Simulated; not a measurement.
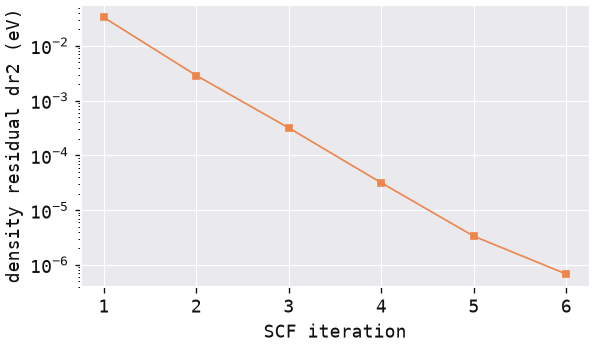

The plot shows the SCF iterations of a calculation: density residual dr2. The starting density is a sum of atomic densities corrected by a trained network.

- system: Ge2Sb2Te5 (Cm, 9 atoms in the cell)
- method: unnamed code, DFT PBE, scalar-relativistic, plane waves, PAW; cutoff 850 eV, 8×8×6 k-mesh, Gaussian smearing of 0.01 eV

How did this run end?

It was still iterating, at step 6, when the time limit ended it. The residual is still falling at the last step (down to 7 × 10⁻⁷).

The PBE single point behind this was stopped at its time limit after 8.3 min of wall time on 2 threads of Intel Xeon at 2.5 GHz (Skylake/Cascade Lake). Shared host; development build.
